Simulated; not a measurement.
# CH₇BClNSi: single points with varied inputs

How do the results and run time of CH₇BClNSi respond when the settings are drawn wide?

Program: an electronic-structure code, Gaussian basis. Level of theory: the settings change from run to run. These are calculated values, not measurements.

## Step 1: The molecule

The geometry comes from an earlier relaxation with PBE0-D4 in a triple-zeta def2 set; it is a stationary point, not always the lowest conformer.

SMILES `C[SiH2]B(N)Cl`, 12 atoms, charge 0, spin multiplicity 1.

Atoms are counted from 1 here; the program's logs count them from 0.

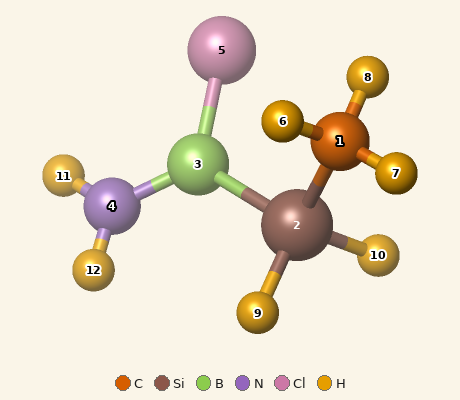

The structure; carbon orange, silicon brown, boron green, nitrogen purple, chlorine pink, hydrogen amber; atoms are numbered from 1 in the order of the file.

## Step 2: LC-wPBE/aug-cc-pVTZ

in.yaml reads:

```yaml
crystal:
  periodic: [false, false, false]
  atoms:
    - {symbol: C, position_ang: [-1.646204, 0.336067, -1.114484]}
    - {symbol: Si, position_ang: [-0.432077, -0.778119, -0.218845]}
    - {symbol: B, position_ang: [0.829714, 0.282568, 0.946638]}
    - {symbol: N, position_ang: [2.205496, 0.120821, 0.942075]}
    - {symbol: Cl, position_ang: [0.146168, 1.502872, 2.051377]}
    - {symbol: H, position_ang: [-1.124602, 1.016099, -1.791549]}
    - {symbol: H, position_ang: [-2.360045, -0.247946, -1.698850]}
    - {symbol: H, position_ang: [-2.202989, 0.939057, -0.393693]}
    - {symbol: H, position_ang: [0.348475, -1.587320, -1.205204]}
    - {symbol: H, position_ang: [-1.178446, -1.745283, 0.638203]}
    - {symbol: H, position_ang: [2.825750, 0.648967, 1.535669]}
    - {symbol: H, position_ang: [2.665761, -0.542788, 0.342662]}
basis:
  gaussian: {orbitals: aug-cc-pVTZ}
hamiltonian: {xc: {name: LC-wPBE}}
output: {forces: true}
```

Command:

```
dft run in.yaml --threads 4 --pin off --events-out ev --progress --plain --max-ram 10444MiB
```

The program printed:

```text
Functional definition: LC-wPBE
  name "LC-wPBE"
  cite "Vydrov & Scuseria, J. Chem. Phys. 125, 234109 (2006) doi:10.1063/1.2409292"
  cite "Heyd & Scuseria, J. Chem. Phys. 120, 7274 (2004) doi:10.1063/1.1668634"
  cite "Ernzerhof & Perdew, J. Chem. Phys. 109, 3313 (1998) doi:10.1063/1.476928"
  cite "Perdew, Burke & Ernzerhof, Phys. Rev. Lett. 77, 3865 (1996) doi:10.1103/PhysRevLett.77.3865"
  parent pbe
  parameter omega = 0.4/bohr
  exchange = pbe_x_sr(omega) + exact_x_lr(omega)
  correlation = pbe_c
1763 factors; their error is unknown
918 factors; integrals over basis functions are off by at most 3.1e-5 eV
mean field evaluation 1: about -23707.6330 eV, gradient 6.0e1 eV
mean field evaluation 2: about -23709.7093 eV, gradient 5.0e1 eV
mean field evaluation 4: about -23714.5336 eV, gradient 2.3e0 eV
mean field evaluation 8: about -23714.5514 eV, gradient 1.1e-1 eV
mean field evaluation 16: about -23714.5043 eV, gradient 2.7e-4 eV
mean field -23714.50431029 eV, -871.4919591349 hartree, gradient 1.6e-5 eV, S^2 0.000000; 0 other end points of the search recorded, 0 dependent functions left out
the calculation of the forces begins
reference -23714.50431030 eV, -871.4919591353 hartree; 28, 28 occupied and 371, 371 virtual orbitals, 1763 factors
Total energy: -23714.50431030 eV, -871.4919591353 hartree
Atom 0 at    -1.646204     0.336067    -1.114484 Å, force    -0.016852     0.016396    -0.016360 eV/Å
Atom 1 at    -0.432077    -0.778119    -0.218845 Å, force    -0.053307    -0.011168    -0.025366 eV/Å
Atom 2 at     0.829714     0.282568     0.946638 Å, force    -0.026881     0.020386     0.011132 eV/Å
Atom 3 at     2.205496     0.120821     0.942075 Å, force     0.075571     0.001633     0.014176 eV/Å
Atom 4 at     0.146168     1.502872     2.051377 Å, force     0.037480    -0.030816    -0.019691 eV/Å
Atom 5 at    -1.124602     1.016099    -1.791549 Å, force    -0.044350    -0.051419     0.049954 eV/Å
Atom 6 at    -2.360045    -0.247946    -1.698850 Å, force     0.057438     0.047729     0.047229 eV/Å
Atom 7 at    -2.202989     0.939057    -0.393693 Å, force     0.040277    -0.047948    -0.061419 eV/Å
Atom 8 at     0.348475    -1.587320    -1.205204 Å, force    -0.012954     0.024481     0.028824 eV/Å
Atom 9 at    -1.178446    -1.745283     0.638203 Å, force     0.025946     0.026940    -0.022353 eV/Å
Atom 10 at     2.825750     0.648967     1.535669 Å, force    -0.053655    -0.020565    -0.026268 eV/Å
Atom 11 at     2.665761    -0.542788     0.342662 Å, force    -0.028714     0.024350     0.020143 eV/Å
Dipole moment:     0.419414    -0.090277    -0.189331 e Å
```

Wall time 9 s (4 threads of Intel Xeon at 2.80GHz, shared host); peak memory 1.6 GiB.

Largest force 0.088 eV/Å, dipole 2.25 D.

## Step 3: SPW92/cc-pVDZ

Options: atoms shaken by 0.15 Å, the search for lower states set to light.

in.yaml reads:

```yaml
crystal:
  periodic: [false, false, false]
  atoms:
    - {symbol: C, position_ang: [-1.497821, 0.360340, -1.048446]}
    - {symbol: Si, position_ang: [-0.544789, -0.743437, -0.101090]}
    - {symbol: B, position_ang: [0.577669, 0.280798, 0.999498]}
    - {symbol: N, position_ang: [2.340488, -0.098842, 0.904575]}
    - {symbol: Cl, position_ang: [-0.013186, 1.544228, 2.192916]}
    - {symbol: H, position_ang: [-1.106804, 1.108932, -1.882800]}
    - {symbol: H, position_ang: [-2.521762, -0.300548, -1.858842]}
    - {symbol: H, position_ang: [-2.126603, 0.841610, -0.625691]}
    - {symbol: H, position_ang: [0.460607, -1.364099, -1.018741]}
    - {symbol: H, position_ang: [-1.281609, -1.744440, 0.520385]}
    - {symbol: H, position_ang: [2.924595, 0.823303, 1.358997]}
    - {symbol: H, position_ang: [2.677870, -0.523924, 0.346303]}
basis:
  gaussian: {orbitals: cc-pVDZ}
hamiltonian: {xc: {name: SPW92}}
scf: {lower_state_search: light}
output: {forces: true}
```

The command is unchanged.

The program printed:

```text
Functional definition: SPW92
  name "SPW92"
  cite "Dirac, Proc. Camb. Phil. Soc. 26, 376 (1930) doi:10.1017/S0305004100016108"
  cite "Slater, Phys. Rev. 81, 385 (1951) doi:10.1103/PhysRev.81.385"
  cite "Perdew & Wang, Phys. Rev. B 45, 13244 (1992) doi:10.1103/PhysRevB.45.13244"
  exchange = slater_x
  correlation = pw_c
1440 factors; their error is unknown
mean field evaluation 1: about -23590.5591 eV, gradient 8.9e1 eV
mean field evaluation 2: about -23514.8643 eV, gradient 1.6e2 eV
mean field evaluation 4: about -23608.0751 eV, gradient 2.1e1 eV
mean field evaluation 8: about -23609.3074 eV, gradient 2.1e-1 eV
mean field evaluation 16: about -23609.2483 eV, gradient 2.3e-3 eV
mean field -23609.24834209 eV, -867.6238736487 hartree, gradient 3.6e-5 eV, S^2 0.000000; 0 other end points of the search recorded, 0 dependent functions left out
the calculation of the forces begins
reference -23609.24837910 eV, -867.6238750085 hartree; 28, 28 occupied and 85, 85 virtual orbitals, 1440 factors
Total energy: -23609.24837910 eV, -867.6238750085 hartree
Atom 0 at    -1.497821     0.360340    -1.048446 Å, force     3.520738    -5.036486   -11.728022 eV/Å
Atom 1 at    -0.544789    -0.743437    -0.101090 Å, force     2.242045    -0.982999    -1.265310 eV/Å
Atom 2 at     0.577669     0.280798     0.999498 Å, force     6.117691     0.461239     1.913068 eV/Å
Atom 3 at     2.340488    -0.098842     0.904575 Å, force   -14.687407    18.916312    20.820330 eV/Å
Atom 4 at    -0.013186     1.544228     2.192916 Å, force     0.915424    -1.032854    -1.059098 eV/Å
Atom 5 at    -1.106804     1.108932    -1.882800 Å, force    -0.011661    -1.525757     1.499198 eV/Å
Atom 6 at    -2.521762    -0.300548    -1.858842 Å, force     3.068755     1.378988     2.080182 eV/Å
Atom 7 at    -2.126603     0.841610    -0.625691 Å, force    -8.803615     7.134243     6.748973 eV/Å
Atom 8 at     0.460607    -1.364099    -1.018741 Å, force     0.152181    -0.456433    -0.230183 eV/Å
Atom 9 at    -1.281609    -1.744440     0.520385 Å, force    -1.465116    -1.771622     1.235984 eV/Å
Atom 10 at     2.924595     0.823303     1.358997 Å, force    -1.779661    -3.569083    -1.762961 eV/Å
Atom 11 at     2.677870    -0.523924     0.346303 Å, force    10.730626   -13.515548   -18.252161 eV/Å
Dipole moment:     0.072443     0.119786    -0.201995 e Å
```

It took 0.8 s on 4 threads of Intel Xeon at 2.80GHz, shared host.

Largest force 31.734 eV/Å, dipole 1.18 D.

## Step 4: wB97/6-31++G**

Set apart from the defaults: a grid of angular degree 47, a point charge of 1.00 e beside it.

in.yaml reads:

```yaml
crystal:
  periodic: [false, false, false]
  atoms:
    - {symbol: C, position_ang: [-1.646204, 0.336067, -1.114484]}
    - {symbol: Si, position_ang: [-0.432077, -0.778119, -0.218845]}
    - {symbol: B, position_ang: [0.829714, 0.282568, 0.946638]}
    - {symbol: N, position_ang: [2.205496, 0.120821, 0.942075]}
    - {symbol: Cl, position_ang: [0.146168, 1.502872, 2.051377]}
    - {symbol: H, position_ang: [-1.124602, 1.016099, -1.791549]}
    - {symbol: H, position_ang: [-2.360045, -0.247946, -1.698850]}
    - {symbol: H, position_ang: [-2.202989, 0.939057, -0.393693]}
    - {symbol: H, position_ang: [0.348475, -1.587320, -1.205204]}
    - {symbol: H, position_ang: [-1.178446, -1.745283, 0.638203]}
    - {symbol: H, position_ang: [2.825750, 0.648967, 1.535669]}
    - {symbol: H, position_ang: [2.665761, -0.542788, 0.342662]}
basis:
  gaussian: {orbitals: "6-31++G**", final_grid: {core_spheres: 20, valence_spheres: 16, degree: 47}, point_charges: [{charge: 1.00, position_ang: [7.035, 0.222, 0.608]}]}
hamiltonian: {xc: {name: wB97}}
```

Launched as before.

The program printed:

```text
Functional definition: wB97
  name "wB97"
  cite "Chai & Head-Gordon, J. Chem. Phys. 128, 084106 (2008) doi:10.1063/1.2834918"
  cite "Becke, J. Chem. Phys. 107, 8554 (1997) doi:10.1063/1.475007"
  parameter omega = 0.4/bohr
  parameter cx1 = 1.13116
  parameter cx2 = -2.74915
  parameter cx3 = 12.0900
  parameter cx4 = -5.71642
  parameter css1 = -2.55352
  parameter css2 = 11.8926
  parameter css3 = -26.9452
  parameter css4 = 17.0927
  parameter cos1 = 3.99051
  parameter cos2 = -17.0066
  parameter cos3 = 1.07292
  parameter cos4 = 8.88211
  # The coefficients of nought are those of the uniform gas.
  exchange = spin_sum(e_x_unif_sr(omega)*poly(b97_u_x, 1, cx1, cx2, cx3, cx4)) + exact_x_lr(omega)
  correlation = spin_sum(e_c_pw_same_spin*poly(b97_u_same, 1, css1, css2, css3, css4))
      + integral(e_c_pw_opposite_spin*poly(b97_u_opposite, 1, cos1, cos2, cos3, cos4))
1480 factors; their error is unknown
538 factors; integrals over basis functions are off by at most 2.1e-5 eV
mean field evaluation 1: about -23712.3681 eV, gradient 5.5e1 eV
mean field evaluation 2: about -23714.6034 eV, gradient 4.5e1 eV
mean field evaluation 4: about -23718.7319 eV, gradient 1.9e0 eV
mean field evaluation 8: about -23718.7464 eV, gradient 8.0e-2 eV
mean field evaluation 16: about -23718.6786 eV, gradient 3.8e-5 eV
mean field -23718.67860738 eV, -871.6453617235 hartree, gradient 3.8e-5 eV, S^2 0.000000; 0 other end points of the search recorded, 0 dependent functions left out
reference -23718.67858192 eV, -871.6453607879 hartree; 28, 28 occupied and 117, 117 virtual orbitals, 1480 factors
Total energy: -23718.67858192 eV, -871.6453607879 hartree
```

Run time: 2.5 s. Hardware: 4 threads of Intel Xeon at 2.80GHz, shared host.

## Step 5: revPBE/def2-mTZVP

Options: density fitting with def2-universal-jkfit, high accuracy, the search for lower states set to light.

Changes to in.yaml since step 4:

```diff
@@ -16,3 +16,5 @@
 basis:
-  gaussian: {orbitals: "6-31++G**", final_grid: {core_spheres: 20, valence_spheres: 16, degree: 47}, point_charges: [{charge: 1.00, position_ang: [7.035, 0.222, 0.608]}]}
-hamiltonian: {xc: {name: wB97}}
+  gaussian: {orbitals: def2-mTZVP, fitting: {mean_field: def2-universal-jkfit}}
+hamiltonian: {xc: {name: revPBE}}
+accuracy: high
+scf: {lower_state_search: light}
```

The command is unchanged.

The program printed:

```text
Functional definition: revPBE
  name "revPBE"
  cite "Zhang & Yang, Phys. Rev. Lett. 80, 890 (1998) doi:10.1103/PhysRevLett.80.890"
  cite "Perdew, Burke & Ernzerhof, Phys. Rev. Lett. 77, 3865 (1996) doi:10.1103/PhysRevLett.77.3865"
  parameter kappa = 1.245
  parameter beta = 0.06672455060314922
  exchange = pbe_x(kappa = kappa, mu = beta*pi^2/3)
  correlation = pbe_c(beta = beta)
609 factors; integrals over basis functions are off by at most 6.0e-1 eV
mean field evaluation 1: about -23700.1455 eV, gradient 8.8e1 eV
mean field evaluation 2: about -23662.6333 eV, gradient 1.4e2 eV
mean field evaluation 4: about -23715.9363 eV, gradient 1.6e1 eV
mean field evaluation 8: about -23716.5004 eV, gradient 1.9e-1 eV
mean field evaluation 16: about -23716.5006 eV, gradient 1.2e-5 eV
mean field -23716.50056025 eV, -871.5653199677 hartree, gradient 5.8e-8 eV, S^2 0.000000; 0 other end points of the search recorded, 0 dependent functions left out
reference -23716.50056583 eV, -871.5653201729 hartree; 28, 28 occupied and 94, 94 virtual orbitals, 609 factors
Total energy: -23716.50056583 eV, -871.5653201729 hartree
```

Wall time 1.8 s (4 threads of Intel Xeon at 2.80GHz, shared host).

## Step 6: PBE0-DH/cc-pVTZ

Options: coordinates scaled by 0.92.

in.yaml reads:

```yaml
crystal:
  periodic: [false, false, false]
  atoms:
    - {symbol: C, position_ang: [-1.514507, 0.309182, -1.025325]}
    - {symbol: Si, position_ang: [-0.397511, -0.715869, -0.201337]}
    - {symbol: B, position_ang: [0.763336, 0.259963, 0.870907]}
    - {symbol: N, position_ang: [2.029056, 0.111156, 0.866709]}
    - {symbol: Cl, position_ang: [0.134474, 1.382642, 1.887267]}
    - {symbol: H, position_ang: [-1.034634, 0.934811, -1.648225]}
    - {symbol: H, position_ang: [-2.171241, -0.228110, -1.562942]}
    - {symbol: H, position_ang: [-2.026750, 0.863933, -0.362198]}
    - {symbol: H, position_ang: [0.320597, -1.460334, -1.108787]}
    - {symbol: H, position_ang: [-1.084170, -1.605660, 0.587147]}
    - {symbol: H, position_ang: [2.599690, 0.597050, 1.412815]}
    - {symbol: H, position_ang: [2.452500, -0.499365, 0.315249]}
basis:
  gaussian: {orbitals: cc-pVTZ}
hamiltonian: {xc: {name: PBE0-DH}}
output: {forces: true}
```

Same command.

The program printed:

```text
Functional definition: PBE0-DH
  name "PBE0-DH"
  cite "Brémond & Adamo, J. Chem. Phys. 135, 024106 (2011) doi:10.1063/1.3604569"
  cite "Perdew, Burke & Ernzerhof, Phys. Rev. Lett. 77, 3865 (1996) doi:10.1103/PhysRevLett.77.3865"
  parameter a = 1/2
  parameter c = 1/8
  exchange = (1 - a)*pbe_x + a*exact_x
  correlation = (1 - c)*pbe_c + c*(mp2_os + mp2_ss)
1437 factors; integrals over basis functions are off by at most 1.0e-3 eV
mean field evaluation 1: about -23696.5277 eV, gradient 6.4e1 eV
mean field evaluation 2: about -23696.7294 eV, gradient 6.4e1 eV
mean field evaluation 4: about -23704.4993 eV, gradient 5.2e0 eV
mean field evaluation 8: about -23704.5623 eV, gradient 2.9e-1 eV
mean field evaluation 16: about -23704.5625 eV, gradient 1.0e-4 eV
mean field -23704.56251667 eV, -871.1266049581 hartree, gradient 5.8e-6 eV, S^2 0.000000; 0 other end points of the search recorded, 0 dependent functions left out
13 core orbitals not correlated: weight in the atoms' cores, before any rotation towards them, 1.000 or more for the frozen orbitals, at most 0.000 for the correlated occupied ones
reference -23704.56253781 eV, -871.1266057348 hartree; 15, 15 occupied and 228, 228 virtual orbitals, 1437 factors
second order -26.74926826 eV of doubles, -0.00000000 eV of singles
the calculation of the forces begins
Total energy: -23707.90619634 eV, -871.2494829195 hartree
Atom 0 at    -1.514507     0.309182    -1.025325 Å, force    -0.126808    -0.001723    -0.148684 eV/Å
Atom 1 at    -0.397511    -0.715869    -0.201337 Å, force     0.545728    -0.812523     0.226967 eV/Å
Atom 2 at     0.763336     0.259963     0.870907 Å, force    -3.139201    -0.419893    -0.681240 eV/Å
Atom 3 at     2.029056     0.111156     0.866709 Å, force     2.116383    -0.392350    -0.170762 eV/Å
Atom 4 at     0.134474     1.382642     1.887267 Å, force    -1.984470     3.244603     2.925621 eV/Å
Atom 5 at    -1.034634     0.934811    -1.648225 Å, force     1.674758     2.296435    -2.274885 eV/Å
Atom 6 at    -2.171241    -0.228110    -1.562942 Å, force    -2.423260    -1.868118    -1.975427 eV/Å
Atom 7 at    -2.026750     0.863933    -0.362198 Å, force    -1.894783     2.036600     2.345705 eV/Å
Atom 8 at     0.320597    -1.460334    -1.108787 Å, force     1.449879    -1.564578    -1.832844 eV/Å
Atom 9 at    -1.084170    -1.605660     0.587147 Å, force    -1.387754    -1.863607     1.623930 eV/Å
Atom 10 at     2.599690     0.597050     1.412815 Å, force     2.927816     2.417382     2.725350 eV/Å
Atom 11 at     2.452500    -0.499365     0.315249 Å, force     2.241711    -3.072229    -2.763732 eV/Å
Dipole moment:     0.408302    -0.012384    -0.139366 e Å
```

Run time: 11 s. Hardware: 4 threads of Intel Xeon at 2.80GHz, shared host; peak memory 0.86 GiB.

Largest force 4.798 eV/Å, dipole 2.07 D.

## Step 7: PBE0/ANO-RCC-VTZP

Set apart from the defaults: charge -1, multiplicity 2, atoms shaken by 0.03 Å, D3(BJ) dispersion, high accuracy.

in.yaml reads:

```yaml
crystal:
  periodic: [false, false, false]
  atoms:
    - {symbol: C, position_ang: [-1.629224, 0.248185, -1.134642]}
    - {symbol: Si, position_ang: [-0.412941, -0.807889, -0.200803]}
    - {symbol: B, position_ang: [0.823909, 0.346066, 0.949188]}
    - {symbol: N, position_ang: [2.171589, 0.153431, 0.903501]}
    - {symbol: Cl, position_ang: [0.167813, 1.495203, 2.005481]}
    - {symbol: H, position_ang: [-1.154814, 1.043726, -1.803489]}
    - {symbol: H, position_ang: [-2.386212, -0.235467, -1.691165]}
    - {symbol: H, position_ang: [-2.218664, 0.906087, -0.452505]}
    - {symbol: H, position_ang: [0.357324, -1.633596, -1.192299]}
    - {symbol: H, position_ang: [-1.194855, -1.713854, 0.603899]}
    - {symbol: H, position_ang: [2.832804, 0.677212, 1.512655]}
    - {symbol: H, position_ang: [2.651385, -0.513212, 0.361327]}
basis:
  gaussian: {orbitals: ANO-RCC-VTZP}
total_charge: -1
magnetization: {spin_polarized: true, initial_magnetization: 1}
hamiltonian: {xc: {name: PBE0}, dispersion: d3bj}
accuracy: high
output: {forces: true}
```

The command is unchanged.

The program printed:

```text
Functional definition: PBE0
  name "PBE0"
  cite "Adamo & Barone, J. Chem. Phys. 110, 6158 (1999) doi:10.1063/1.478522"
  cite "Perdew, Burke & Ernzerhof, Phys. Rev. Lett. 77, 3865 (1996) doi:10.1103/PhysRevLett.77.3865"
  parent pbe
  parameter a = 0.25
  parameter kappa = 0.804
  parameter beta = 0.06672455060314922
  exchange = (1 - a)*pbe_x(kappa = kappa, mu = beta*pi^2/3) + a*exact_x
  correlation = pbe_c(beta = beta)
4907 factors; integrals over basis functions are off by at most 3.6e-9 eV
mean field evaluation 1: about -23759.1625 eV, gradient 4.0e1 eV
mean field evaluation 2: about -23751.1378 eV, gradient 5.6e1 eV
mean field evaluation 4: about -23766.4332 eV, gradient 4.3e0 eV
mean field evaluation 8: about -23766.7970 eV, gradient 9.1e-1 eV
mean field evaluation 16: about -23766.8620 eV, gradient 2.2e-1 eV
mean field evaluation 32: about -23766.8638 eV, gradient 3.0e-4 eV
mean field evaluation 64: about -23766.3443 eV, gradient 2.8e0 eV
mean field -23766.86378213 eV, -873.4161342342 hartree, gradient 8.6e-8 eV, S^2 0.750238; 10 other end points of the search recorded, 0 dependent functions left out
the calculation of the forces begins
reference -23766.86378557 eV, -873.4161343608 hartree; 29, 28 occupied and 227, 228 virtual orbitals, 4907 factors
Total energy: -23767.11146447 eV, -873.4252363925 hartree
Relativity: scalar
Atom 0 at    -1.629224     0.248185    -1.134642 Å, force     0.225152     2.883896     0.052346 eV/Å
Atom 1 at    -0.412941    -0.807889    -0.200803 Å, force     0.881816     0.766634    -0.519531 eV/Å
Atom 2 at     0.823909     0.346066     0.949188 Å, force     0.029414    -1.879616    -1.773053 eV/Å
Atom 3 at     2.171589     0.153431     0.903501 Å, force     1.130059     1.352599     1.526022 eV/Å
Atom 4 at     0.167813     1.495203     2.005481 Å, force    -1.061557     1.656413     1.522346 eV/Å
Atom 5 at    -1.154814     1.043726    -1.803489 Å, force    -0.261070    -1.254899     0.619835 eV/Å
Atom 6 at    -2.386212    -0.235467    -1.691165 Å, force    -0.640580    -0.923809    -0.849489 eV/Å
Atom 7 at    -2.218664     0.906087    -0.452505 Å, force     0.453056    -0.505770     0.053017 eV/Å
Atom 8 at     0.357324    -1.633596    -1.192299 Å, force    -0.047692     0.016533     0.163368 eV/Å
Atom 9 at    -1.194855    -1.713854     0.603899 Å, force    -0.570264    -0.745821     0.647276 eV/Å
Atom 10 at     2.832804     0.677212     1.512655 Å, force    -0.622113    -0.483794    -0.605684 eV/Å
Atom 11 at     2.651385    -0.513212     0.361327 Å, force     0.483780    -0.882366    -0.836452 eV/Å
Dipole moment:    -1.508958     0.273382     0.059946 e Å
```

Wall time 4.5 min (4 threads of Intel Xeon at 2.80GHz, shared host); peak memory 3 GiB.

Largest force 2.893 eV/Å, ⟨S²⟩ 0.750.

[end of part 1 of 2]
